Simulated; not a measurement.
# F_i (8-fold void) (0) in a 54-atom cell of LiF (Fm-3m)

Wanted: the geometry of F_i (8-fold void) at charge 0 in LiF (Fm-3m), and the states that it brings. We take a cell of 54 host atoms with 1 F put in.

Program: an electronic-structure code. Level of theory: plane-wave PAW DFT, PBEsol and HSE06; relaxation and single points of a defect supercell. Results are calculated unless marked as measured.

### 1. The starting structure

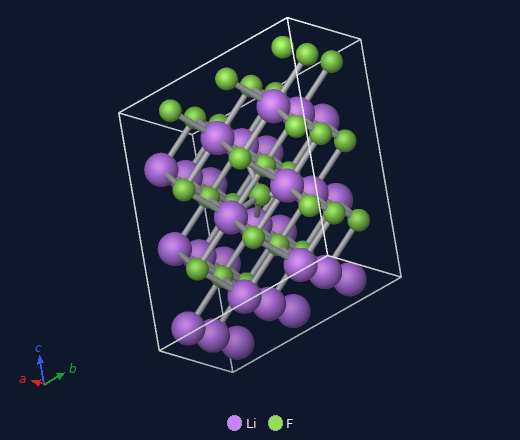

The starting structure, seen slightly off an axis (lithium purple, fluorine green). Bonds to atoms that aren't drawn are left out.

The cell holds 55 atoms: 27 Li and 28 F. Its edges and angles: a = 8.499 Å, b = 8.499 Å, c = 8.499 Å, α = 60.0°, β = 60.0°, γ = 60.0°. It derives from LiF (space group Fm-3m). Nearest the centre at fractional (0.083, 0.750, 0.750): F55 at 0.00 Å, Li17 at 1.73 Å, F54 at 1.73 Å, F16 at 1.73 Å, F12 at 1.73 Å, Li5 at 1.73 Å, Li13 at 1.73 Å, Li35 at 1.73 Å.

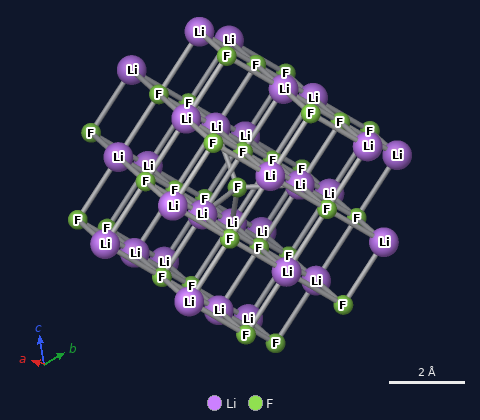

The atoms within 5 Å of the centre.

Structure file:

```xyz
55
Lattice="0.0000 6.0099 6.0099 6.0099 0.0000 6.0099 6.0099 6.0099 0.0000" Properties=species:S:1:pos:R:3 pbc="T T T"
Li    0.0000    0.0000    0.0000
F     2.0033    2.0033    2.0033
Li    2.0033    2.0033    0.0000
F     4.0066    4.0066    2.0033
Li    4.0066    4.0066    0.0000
F     6.0099    6.0099    2.0033
Li    2.0033    0.0000    2.0033
F     4.0066    2.0033    4.0066
Li    4.0066    2.0033    2.0033
F     6.0099    4.0066    4.0066
Li    6.0099    4.0066    2.0033
F     8.0132    6.0099    4.0066
Li    4.0066    0.0000    4.0066
F     6.0099    2.0033    6.0099
Li    6.0099    2.0033    4.0066
F     8.0132    4.0066    6.0099
Li    8.0132    4.0066    4.0066
F    10.0165    6.0099    6.0099
Li    0.0000    2.0033    2.0033
F     2.0033    4.0066    4.0066
Li    2.0033    4.0066    2.0033
F     4.0066    6.0099    4.0066
Li    4.0066    6.0099    2.0033
F     6.0099    8.0132    4.0066
Li    2.0033    2.0033    4.0066
F     4.0066    4.0066    6.0099
Li    4.0066    4.0066    4.0066
F     6.0099    6.0099    6.0099
Li    6.0099    6.0099    4.0066
F     8.0132    8.0132    6.0099
Li    4.0066    2.0033    6.0099
F     6.0099    4.0066    8.0132
Li    6.0099    4.0066    6.0099
F     8.0132    6.0099    8.0132
Li    8.0132    6.0099    6.0099
F    10.0165    8.0132    8.0132
Li    0.0000    4.0066    4.0066
F     2.0033    6.0099    6.0099
Li    2.0033    6.0099    4.0066
F     4.0066    8.0132    6.0099
Li    4.0066    8.0132    4.0066
F     6.0099   10.0165    6.0099
Li    2.0033    4.0066    6.0099
F     4.0066    6.0099    8.0132
Li    4.0066    6.0099    6.0099
F     6.0099    8.0132    8.0132
Li    6.0099    8.0132    6.0099
F     8.0132   10.0165    8.0132
Li    4.0066    4.0066    8.0132
F     6.0099    6.0099   10.0165
Li    6.0099    6.0099    8.0132
F     8.0132    8.0132   10.0165
Li    8.0132    8.0132    8.0132
F    10.0165   10.0165   10.0165
F     9.0148    5.0082    5.0082
```

Known beforehand: the electronic dielectric constant, 2.09, and the static one, 9.46, from a response run on this crystal (DFPT, PBEsol) at that run's own cell.

The cell's shortest repeat is 8.5 Å.

The run is spin-polarised, with the moment locked to 1 μB.

### 2. Geometry, PBEsol

Random displacements of about 0.05 Å break the site symmetry at the start, so that the relaxation can reach a distorted minimum if there is one. Forces are taken at one point at (¼, ¼, ¼). The electron count is odd, so at least one spin is unpaired; this run locks the moment at 1 μB.

Input file q0_M1.relax/input.yaml:

```yaml
crystal:
  lattice:
    - [0.0, 2.00329385, 2.00329385]
    - [2.00329385, 0.0, 2.00329385]
    - [2.00329385, 2.00329385, 0.0]
  atoms:
    - { symbol: Li, position: [0.0, 0.0, 0.0] }
    - { symbol: F, position: [0.5, 0.5, 0.5] }
  supercell: [3, 3, 3]
  defects: [{ interstitial: { symbol: F, position: [0.083333, 0.75, 0.75] } }]
basis:
  ecutwfc: 420
  xc_grid: 2
hamiltonian:
  xc: pbesol
  pseudopotentials: { kind: paw, paw: { folder: soft_1 }, xc_functional: pbe }
kpoints:
  mp_grid: { grid: [1, 1, 1], shift: [0.25, 0.25, 0.25] }
magnetization:
  spin_polarized: true
  initial_magnetization: 1
  spin_locking: { lock_magnetization: hard }
scf:
  occupations: { method: fixed }
  max_iter: 60
output:
  forces: true
  charged_corrections:
    epsilon: 2.09
    static_epsilon: 9.46
    defect_position: [0.083333, 0.75, 0.75]
relax:
  f_tol: 0.02
  max_steps: 60
  random_displacement: { amplitude: 0.05, seed: 910 }
checkpoint:
  write: "../q0_M1.relax.run"
  compress: false
  write_wavefunctions: true
  write_every: 100000
```

The run is started by

```sh
> dft run input.yaml --threads 4 --pin off --max-ram 14131MiB --backend cpu --events-out ev --progress --plain --runs-dir out
```

Numbers of over 12 decimals in the logs are rounded to 6 here.

The program printed:

```text
[... repeated set-up lines and file paths are left out, and long positions are rounded to six places ...]
Engine: dft, aarch64-unknown-linux-gnu
Pseudopotentials: kind: paw
Pseudopotential: Li, paw, valence charge 3, recommended cutoff 420 eV (normal), soft_1/Li.paw
Pseudopotential: F, paw, valence charge 7, recommended cutoff 420 eV (normal), soft_1/F.paw
Functional definition: PBEsol
  exchange = pbesol_x
  correlation = pbesol_c
Crystal: 55 atoms, lattice volume = 434.138 Å³
Basis set: ecut = 420 eV, 8441 PW (Γ), exchange–correlation on 120×120×120 points (8 copies of the dense FFT grid, shifted against one another)
Bands: 194, of which v1, the nominal top of the filled ones, is band 139 counted from 1 (138 counted from 0)
Symmetry: 1 space group operations
k-points: 1
Non-local potential: Li, projectors of the file, l = 0: 3, l = 1: 2, l = 2: 1
Non-local potential: F, projectors of the file, l = 0: 2, l = 1: 2, l = 2: 1
PAW form: soft (Blöchl's): semilocal exchange-correlation on the pseudo side does not see the compensation charge
PAW frozen core: F, regenerated for the run's functional, and the local potential with it (the file was generated under x = pbe(κ = 0.804, μ = 0.219515), c = pbe(β = 0.066725))
PAW one-centre angular grid: Li, 110 points (default); XC on 64 Gauss nodes
PAW one-centre angular grid: F, 110 points (default); XC on 64 Gauss nodes
Initial density: superposition of atomic densities (chi_scale 0.1, normalization cell, long waves kept (reshape's long-wave potential 0.30 eV rms))
Starting moments: Σ|m| = 1 μB on 55 of 55 sites
Initial wavefunctions: pseudopotential atomic-orbital guess
Functional: x = pbesol(κ = 0.804, μ = 0.123457), c = pbesol(β = 0.046)
SCF iter   1: F=—  HF=-27963.868599 eV  |F-HF|=—  |Δ(HF+E_count)|=         —  Δρ=4.13e-2 (↑3.15e-2 ↓4.13e-2)  dr2=1.12e1  dr2_m=1.02e0  M=1.000 μB ∫|m|=1.046 μB  β_m=0.30  ethr=3.10e-3  ⟨swp⟩=5.0  Hψ=1277  notcnv=0  defer=92
preconditioner: auto → Resta (q_TF=auto, 2.531 Å⁻¹)  ε∞=2.8  [insulator: Δε(μ)=0.489 eV  Ē_g=19.648 eV  n_scr=112 (ndim 8)  ℏωp=26.6 eV  f_vac=0.000  ε∞_Penn≈2.8]
spin=Collinear: Resta preconditioning applied to the charge; magnetization (m = ρ↑ − ρ↓) channel mixes plain (no charge-response kernel on spin).
SCF iter   2: F=—  HF=-27964.279674 eV  |F-HF|=—  |Δ(HF+E_count)|=   4.11e-1  Δρ=2.84e-2 (↑2.26e-2 ↓2.84e-2)  dr2=5.11e0  dr2_m=5.55e-1  M=1.000 μB ∫|m|=1.049 μB  β_m=0.58  ethr=3.10e-3  ⟨swp⟩=2.0  Hψ=493  notcnv=0  defer=106
SCF iter   3: F=—  HF=-27965.810700 eV  |F-HF|=—  |Δ(HF+E_count)|=    1.53e0  Δρ=1.73e-2 (↑7.68e-3 ↓1.73e-2)  dr2=1.42e0  dr2_m=1.86e-1  M=1.000 μB ∫|m|=1.061 μB  β_m=0.54  ethr=1.84e-3  ⟨swp⟩=2.0  Hψ=556  notcnv=0  defer=99
SCF iter   4: F=—  HF=-27965.688506 eV  |F-HF|=—  |Δ(HF+E_count)|=   1.22e-1  Δρ=8.95e-3 (↑2.64e-3 ↓8.95e-3)  dr2=2.79e-1  dr2_m=5.98e-2  M=1.000 μB ∫|m|=1.070 μB  β_m=0.46  ethr=5.14e-4  ⟨swp⟩=2.5  Hψ=632  notcnv=0  defer=107
SCF iter   5: F=—  HF=-27965.674812 eV  |F-HF|=—  |Δ(HF+E_count)|=   1.37e-2  Δρ=3.40e-3 (↑1.16e-3 ↓3.40e-3)  dr2=3.23e-2  dr2_m=9.85e-3  M=1.000 μB ∫|m|=1.069 μB  β_m=0.49  ethr=1.01e-4  ⟨swp⟩=2.0  Hψ=520  notcnv=0  defer=107
SCF iter   6: F=—  HF=-27965.681728 eV  |F-HF|=—  |Δ(HF+E_count)|=   6.92e-3  Δρ=1.54e-3 (↑6.88e-4 ↓1.54e-3)  dr2=8.27e-3  dr2_m=2.02e-3  M=1.000 μB ∫|m|=1.069 μB  β_m=0.65  ethr=1.17e-5  ⟨swp⟩=2.0  Hψ=494  notcnv=0  defer=107
SCF iter   7: F=—  HF=-27965.686965 eV  |F-HF|=—  |Δ(HF+E_count)|=   5.24e-3  Δρ=4.80e-4 (↑2.28e-4 ↓4.80e-4)  dr2=9.16e-4  dr2_m=1.53e-4  M=1.000 μB ∫|m|=1.070 μB  β_m=0.60  ethr=2.99e-6  ⟨swp⟩=2.0  Hψ=603  notcnv=0  defer=107
SCF iter   8: F=—  HF=-27965.687123 eV  |F-HF|=—  |Δ(HF+E_count)|=   1.58e-4  Δρ=4.09e-4 (↑6.49e-5 ↓4.09e-4)  dr2=3.18e-4  dr2_m=1.52e-4  M=1.000 μB ∫|m|=1.070 μB  β_m=0.66  ethr=3.31e-7  ⟨swp⟩=2.0  Hψ=518  notcnv=0  defer=107
SCF iter   9: F=—  HF=-27965.687137 eV  |F-HF|=—  |Δ(HF+E_count)|=   1.35e-5  Δρ=2.72e-4 (↑3.42e-5 ↓2.72e-4)  dr2=1.62e-4  dr2_m=6.75e-5  M=1.000 μB ∫|m|=1.070 μB  β_m=0.76  ethr=1.15e-7  ⟨swp⟩=2.0  Hψ=491  notcnv=0  defer=107
SCF iter  10: F=—  HF=-27965.687129 eV  |F-HF|=—  |Δ(HF+E_count)|=   7.72e-6  Δρ=3.18e-5 (↑1.37e-5 ↓3.18e-5)  dr2=3.91e-6  dr2_m=8.25e-7  M=1.000 μB ∫|m|=1.070 μB  β_m=0.66  ethr=3.61e-9  ⟨swp⟩=2.0  Hψ=1081  notcnv=0
SCF iter  11: F=-27965.687128 eV  HF=-27965.687128 eV  |F-HF|=1.79e-8  |Δ(HF+E_count)|=   5.78e-7  Δρ=9.96e-6 (↑3.54e-6 ↓9.96e-6)  dr2=2.01e-7  dr2_m=9.99e-8  M=1.000 μB ∫|m|=1.070 μB  ethr=1.41e-9  ⟨swp⟩=3.0  Hψ=840  notcnv=0
SCF 1 converged in 11 iterations: F = -27965.687128 eV  dr2 = 2.01e-7
  greatest PAW one-centre occupation: 1.000 electrons in one spin orbital (limit 2), on the Li atom at site 4 (counted from 0), in its partial waves of l = 0
relax step   1: F+E_penalty+E_count = -27965.68712832 eV  Δ(F+E_penalty+E_count) = +0.000e0 eV  max|allowed force component| = 5.738e0 eV/Å  Δτ_max = 0.0000 Å  (11 SCF iters, dr2 threshold 1.00e-5 eV, accepted)
[... the SCF cycles and remarks between the steps are left out from here to the last step ...]
relax step   2: F+E_penalty+E_count = -27970.02441426 eV  Δ(F+E_penalty+E_count) = -4.337e0 eV  max|allowed force component| = 2.405e0 eV/Å  Δτ_max = 0.1952 Å  (8 SCF iters, dr2 threshold 1.00e-4 eV, accepted)
relax step   3: F+E_penalty+E_count = -27971.45095992 eV  Δ(F+E_penalty+E_count) = -1.427e0 eV  max|allowed force component| = 1.844e0 eV/Å  Δτ_max = 0.2000 Å  (7 SCF iters, dr2 threshold 1.00e-4 eV, accepted)
relax step   4: F+E_penalty+E_count = -27972.19396816 eV  Δ(F+E_penalty+E_count) = -7.430e-1 eV  max|allowed force component| = 1.084e0 eV/Å  Δτ_max = 0.1948 Å  (7 SCF iters, dr2 threshold 1.00e-4 eV, accepted)
relax step   5: F+E_penalty+E_count = -27972.42717642 eV  Δ(F+E_penalty+E_count) = -2.332e-1 eV  max|allowed force component| = 3.817e-1 eV/Å  Δτ_max = 0.2000 Å  (6 SCF iters, dr2 threshold 1.00e-4 eV, accepted)
relax step   6: F+E_penalty+E_count = -27972.50508218 eV  Δ(F+E_penalty+E_count) = -7.791e-2 eV  max|allowed force component| = 1.212e-1 eV/Å  Δτ_max = 0.2000 Å  (8 SCF iters, dr2 threshold 1.81e-5 eV, accepted)
relax step   7: F+E_penalty+E_count = -27972.57757575 eV  Δ(F+E_penalty+E_count) = -7.249e-2 eV  max|allowed force component| = 2.135e-1 eV/Å  Δτ_max = 0.2000 Å  (9 SCF iters, dr2 threshold 1.48e-6 eV, accepted)
relax step   8: F+E_penalty+E_count = -27972.65741230 eV  Δ(F+E_penalty+E_count) = -7.984e-2 eV  max|allowed force component| = 1.489e-1 eV/Å  Δτ_max = 0.2000 Å  (8 SCF iters, dr2 threshold 4.59e-6 eV, accepted)
relax step   9: F+E_penalty+E_count = -27972.68096682 eV  Δ(F+E_penalty+E_count) = -2.355e-2 eV  max|allowed force component| = 2.304e-2 eV/Å  Δτ_max = 0.1092 Å  (7 SCF iters, dr2 threshold 1.08e-5 eV, accepted)
SCF iter   1: F=—  HF=-27972.679991 eV  |F-HF|=—  |Δ(HF+E_count)|=         —  Δρ=1.08e-3 (↑6.14e-4 ↓1.08e-3)  dr2=1.99e-3  dr2_m=1.85e-3  M=1.000 μB ∫|m|=1.111 μB  β_m=0.30  ethr=6.33e-6  ⟨swp⟩=5.0  Hψ=755  notcnv=0  defer=107
SCF iter   2: F=—  HF=-27972.680708 eV  |F-HF|=—  |Δ(HF+E_count)|=   7.17e-4  Δρ=7.38e-4 (↑4.50e-4 ↓7.38e-4)  dr2=8.48e-4  dr2_m=9.16e-4  M=1.000 μB ∫|m|=1.111 μB  β_m=0.58  ethr=7.19e-7  ⟨swp⟩=2.0  Hψ=489  notcnv=0  defer=107
SCF iter   3: F=—  HF=-27972.681616 eV  |F-HF|=—  |Δ(HF+E_count)|=   9.07e-4  Δρ=3.57e-4 (↑1.49e-4 ↓3.57e-4)  dr2=6.64e-4  dr2_m=9.42e-5  M=1.000 μB ∫|m|=1.111 μB  β_m=0.49  ethr=3.06e-7  ⟨swp⟩=2.5  Hψ=573  notcnv=0  defer=93
SCF iter   4: F=—  HF=-27972.681535 eV  |F-HF|=—  |Δ(HF+E_count)|=   8.03e-5  Δρ=3.46e-5 (↑2.39e-5 ↓3.46e-5)  dr2=7.27e-6  dr2_m=6.99e-7  M=1.000 μB ∫|m|=1.110 μB  β_m=0.61  ethr=2.40e-7  ⟨swp⟩=2.0  Hψ=519  notcnv=0  defer=93
SCF iter   5: F=—  HF=-27972.682128 eV  |F-HF|=—  |Δ(HF+E_count)|=   5.93e-4  Δρ=1.90e-5 (↑1.14e-5 ↓1.90e-5)  dr2=2.34e-6  dr2_m=1.92e-7  M=1.000 μB ∫|m|=1.110 μB  β_m=0.63  ethr=2.62e-9  ⟨swp⟩=2.0  Hψ=518  notcnv=0  defer=93
SCF iter   6: F=—  HF=-27972.682129 eV  |F-HF|=—  |Δ(HF+E_count)|=   4.07e-7  Δρ=9.17e-6 (↑4.87e-6 ↓9.17e-6)  dr2=5.42e-7  dr2_m=3.95e-8  M=1.000 μB ∫|m|=1.111 μB  β_m=0.55  ethr=8.43e-10  ⟨swp⟩=2.0  Hψ=570  notcnv=0  defer=93
iter 7 did not close the SCF: its close was put off for a magnetic moment that had not settled (scf_convergence_deferred on its scf_iter line)
SCF iter   7: F=-27972.682129 eV  HF=-27972.682129 eV  |F-HF|=7.06e-9  |Δ(HF+E_count)|=   2.96e-8  Δρ=2.15e-6 (↑1.95e-6 ↓2.15e-6)  dr2=3.86e-8  dr2_m=2.80e-9  M=1.000 μB ∫|m|=1.110 μB  β_m=0.64  ethr=3.61e-11  ⟨swp⟩=2.0  Hψ=1191  notcnv=0
SCF iter   8: F=-27972.682129 eV  HF=-27972.682129 eV  |F-HF|=8.04e-10  |Δ(HF+E_count)|=   1.56e-8  Δρ=8.62e-7 (↑7.56e-7 ↓8.62e-7)  dr2=6.25e-9  dr2_m=3.86e-10  M=1.000 μB ∫|m|=1.110 μB  ethr=1.39e-11  ⟨swp⟩=1.0  Hψ=967  notcnv=0
SCF 10 converged in 8 iterations: F = -27972.682129 eV  dr2 = 6.25e-9
relax step  10: F+E_penalty+E_count = -27972.68212882 eV  Δ(F+E_penalty+E_count) = -1.162e-3 eV  max|allowed force component| = 5.025e-3 eV/Å  Δτ_max = 0.0150 Å  (8 SCF iters, accepted)
NSCF: frozen V_eff on 1 k-points
the band table was solved once a step of the walk had ended and its energy, with any forces and stress, was formed, with the checks that follow a solve (1834 applications of the Hamiltonian). They found nothing against the state; [...]
SCF converged after 8 iterations
Stability checked in part: among states of this total moment the steps that led to this state did not find it unstable. No probe was made; neither looks for a lower state of another moment (fixed_total_moment; see scf.lower_state_search)
Magnetization: 1.0000 μB (139.0000 up, 138.0000 down)
Absolute magnetization: 1.1121 μB (∫|ρ↑−ρ↓|, with the PAW one-centre terms)
Spin contamination: 0.0019 ħ² per cell (⟨S²⟩ above its minimum at these occupations)
Per-site moments (μB) at R_I (Å): [(-4.468086583370904e-6, 0.803677), (-0.000193342, 0.804048), (-1.6622023737921623e-6, 0.804048), [... 52 left out ...]
Free energy (F): -27972.682129 eV
Harris-Foulkes:  -27972.682129 eV  (|F-HF|=8.04e-10)
Internal energy: -27972.682129 eV  (E = F + TS)
E sigma→0 (E₀):  -27972.682129 eV
Fermi energy:    2.469286 (↑ 2.469286, ↓ 1.426153) eV
--- Per-component energies (eV) ---
  E_band       = -3139.962929
  E_kinetic    = 6028.657383
  E_local      = -17936.472803  (includes V_loc(G=0)·N_el)
  E_nonlocal   = 1931.433584
  E_hartree    = 6208.769365
  E_xc         = -2395.089287
  E_vxc        = -3094.219855  (∫ρ·V_xc dr)
  E_paw        = -6163.591900  (= ΣΔE_a)
  E_vpaw       = -2486.926755  (= ΣTr[D̂ρ^β])
  E_aug_tail   = 0.027112  (compensation charges beyond the density's cutoff)
  E_ewald      = -15647.603978
  E_core_change = 1.188395  (= ΣΔE_core)
  E_smearing   = -0.000000  (= −TS)
  E_closure    = 0.000000  (closes the sum)
  Σ components = -27972.682129   (vs F -27972.682129, Δ=0.00e0)
--- Forces (eV/Å), atoms counted from 1 ---
  atom   1  Li    -0.00018348     0.00096596    -0.00014123
  atom   2  F     -0.00049768    -0.00053351     0.00088875
  [... 2 atoms left out ...]
  atom   5  Li    -0.00064938     0.00141782     0.00234644
  [... 6 atoms left out ...]
  atom  12  F      0.00068711    -0.00122411     0.00096478
  atom  13  Li     0.00248706     0.00324257     0.00242502
  [... 2 atoms left out ...]
  atom  16  F      0.00167553     0.00047796    -0.00110833
  atom  17  Li    -0.00244191    -0.00319640     0.00132510
  atom  18  F     -0.00011235    -0.00250427    -0.00145553
  [... 16 atoms left out ...]
  atom  35  Li     0.00141200     0.00032648     0.00247857
  [... 12 atoms left out ...]
  atom  48  F     -0.00043074    -0.00036253     0.00040086
  [... 5 atoms left out ...]
  atom  54  F     -0.00033834     0.00129764     0.00150769
  atom  55  F      0.00502454    -0.00391041    -0.00108955
  max |Σ_I F_I| component: 3.13e-5 eV/Å
--- Band table (eV) ---
  k-point 0 ↑: bands = ["-39.1480", "-39.1457", "-39.1397", "-39.0653", [... 186 left out ...] "19.1596", "19.2986", "19.3171", "19.5018"]
  k-point 0 ↓: bands = ["-39.1494", "-39.1472", "-39.1397", "-39.0653", [... 186 left out ...] "19.1602", "19.3075", "19.3253", "19.5057"]
--- Relaxed structure (10 steps of the walk, 10 accepted, 0 SCFs on fresh bases) ---
  F+E_penalty+E_count = -27972.68212882 eV   max|allowed force component| = 5.025e-3 eV/Å
  atoms:
    - { symbol: Li, position: [0.010198, -0.000261, -0.002707] }
    - { symbol: F, position: [0.170622, 0.163453, 0.169561] }
    [... 2 atoms left out ...]
    - { symbol: Li, position: [-0.005985, -0.013096, 0.676289] }
    [... 6 atoms left out ...]
    - { symbol: F, position: [0.189823, 0.479175, 0.832496] }
    - { symbol: Li, position: [0.016735, 0.652482, 0.023293] }
    [... 2 atoms left out ...]
    - { symbol: F, position: [0.175003, 0.828614, 0.493024] }
    - { symbol: Li, position: [0.016465, 0.652141, 0.641761] }
    - { symbol: F, position: [0.175121, 0.828532, 0.837472] }
    [... 16 atoms left out ...]
    - { symbol: Li, position: [0.336223, 0.661274, 0.668191] }
    [... 12 atoms left out ...]
    - { symbol: F, position: [0.840495, 0.493992, 0.827509] }
    [... 5 atoms left out ...]
    - { symbol: F, position: [0.707232, 0.961505, 0.832623] }
    - { symbol: F, position: [-0.066475, 0.735729, 0.832343] }
```

Elapsed: 79 s, on 4 threads of Arm Neoverse V1, shared host; peak memory 1.2 GiB.

The steps of the relaxation:

| step | energy less that of the first step (eV) | largest force component (eV/Å) |
| --- | --- | --- |
| 1 | 0.0000 | 5.7384 |
| 2 | -4.3373 | 2.4048 |
| 3 | -5.7638 | 1.8440 |
| 4 | -6.5068 | 1.0844 |
| 5 | -6.7400 | 0.3817 |
| 6 | -6.8180 | 0.1212 |
| 7 | -6.8904 | 0.2135 |
| 8 | -6.9703 | 0.1489 |
| 9 | -6.9938 | 0.0230 |
| 10 | -6.9950 | 0.0050 |

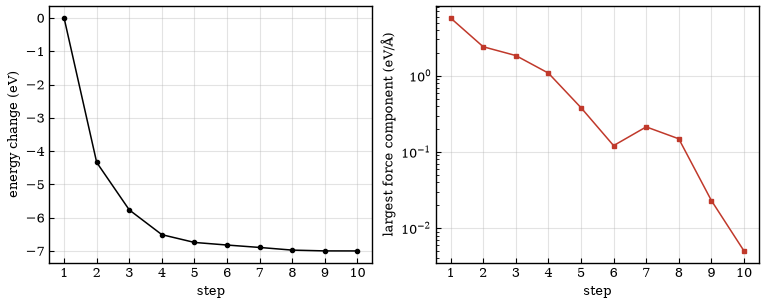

Energy and largest force along the relaxation.

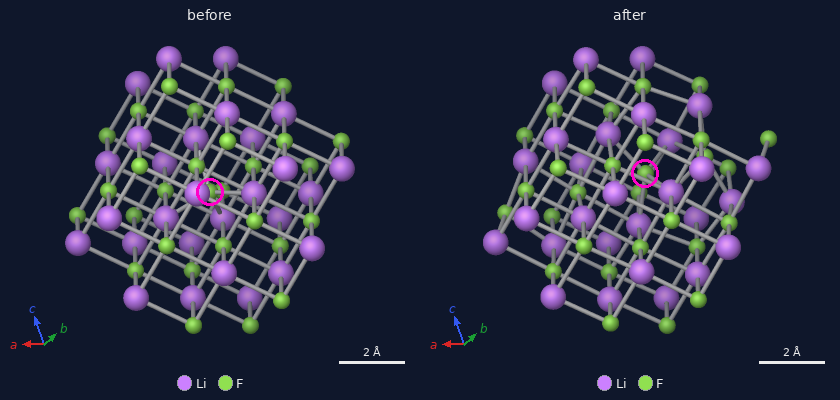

Before and after: the atoms that start within 5 Å of the centre. F55, which moves most, is ringed if it is among them.

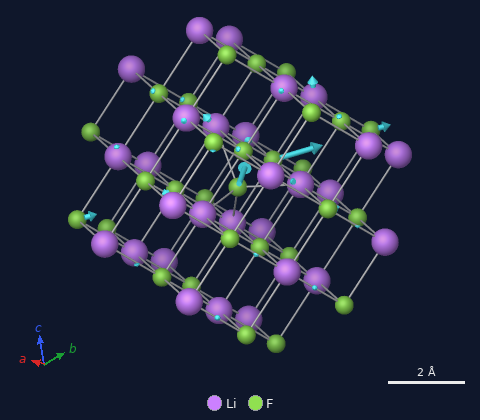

Displacements in the relaxation from the typed sites near the centre, exaggerated, the mean shift taken out; the longest in the cell stands for 1.14 Å.

The atoms that moved most (Å, from the sites as typed, ahead of the random displacement, the mean shift of all atoms taken out):

| atom | dx | dy | dz | length |
| --- | --- | --- | --- | --- |
| F55 | 0.408 | -0.408 | -0.982 | 1.139 |
| F54 | 0.765 | -0.765 | 0.016 | 1.082 |
| F24 | 0.221 | -0.221 | 0.018 | 0.314 |
| Li37 | 0.223 | 0.196 | 0.023 | 0.298 |
| Li41 | -0.196 | -0.223 | 0.017 | 0.297 |
| Li17 | -0.238 | -0.054 | 0.016 | 0.244 |
| Li13 | 0.054 | 0.238 | 0.019 | 0.244 |
| F12 | -0.131 | 0.131 | 0.018 | 0.186 |

The largest force component ends at 0.0050 eV/Å, within the tolerance of 0.02 eV/Å. The energy fell by 7.00 eV, counted from the randomly displaced start.

Neighbours of F55 at the end:

| atom | distance (Å) |
| --- | --- |
| Li17 | 1.770 |
| Li13 | 1.770 |
| F54 | 1.921 |
| Li5 | 2.041 |
| Li49 | 2.042 |
| F12 | 2.179 |
| F16 | 2.565 |
| F18 | 2.566 |
| F44 | 2.566 |
| F48 | 2.567 |

(Part 1 of 3 ends here.)

[Logs are printed without paths, hosts, clocks, repeated set-up lines and the standing remarks that a program may print on its own settings, such as how far it seeks lower states.]

[Hosts, paths, dates, database ids (printed as entryN), source tags and the programs' standing remarks are cut or masked in the printed files.]

[A defect's name tells the site on which it was built; relaxed atoms can leave that site.]

[For some hosts the program warned that the k-mesh of the response run may be too coarse for force constants and the static dielectric constant; such warnings are not shown here.]
